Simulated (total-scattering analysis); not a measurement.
# Liquid propylene carbonate: G(r) peak by peak

The sample is liquid propylene carbonate at 460 K, 663 atoms in a periodic box. The method: classical molecular dynamics, MMFF94 bonds, angles, torsions, charges and radii (Halgren, J. Comput. Chem. 17, 490 (1996)) in harmonic and 12-6 forms. The density is 1.20 g/cm³, the mean pressure 0.4 GPa at fixed volume. All curves are averages over 8.4 ps.

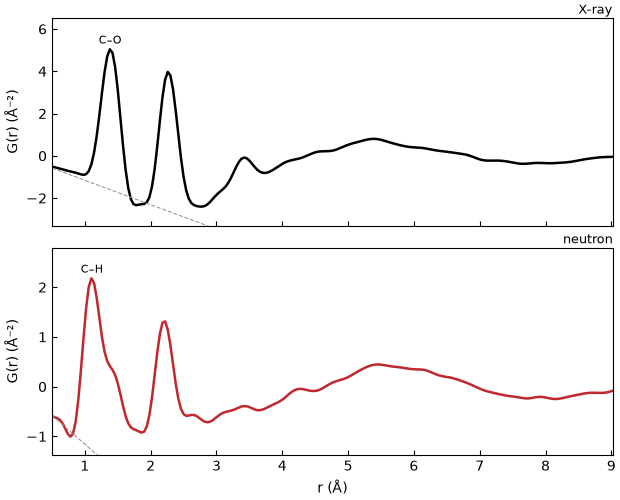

In the X-ray curve the peak at 1.39 Å comes mainly from C–O pairs. In the neutron curve the peak at 1.11 Å comes mainly from C–H pairs. X-rays bring out C–O (40 % of their weight at Q = 0, 13 % for neutrons), neutrons H–H (23 % against 1 %). Hydrogen is taken as deuterium. At small r no two atoms meet, and G(r) follows −4πρ₀r (dashed) with ρ₀ = 0.0920 atoms per Å³. Measured curves are checked by that slope. The curves include the broadening of a measurement up to Q = 20 Å⁻¹ with a Lorch window.

Run time: 1.7 min on 1 thread of Arm Neoverse V2, shared host (LAMMPS, dynamics of 48300 steps in all, H6C4O3, 663 atoms).

[The MMFF94 radii named for the starting cell were scaled by 0.96; in molecules described by MMFF94, hydrogen bound to N, O or S took a small fixed 12-6 site in their place.]
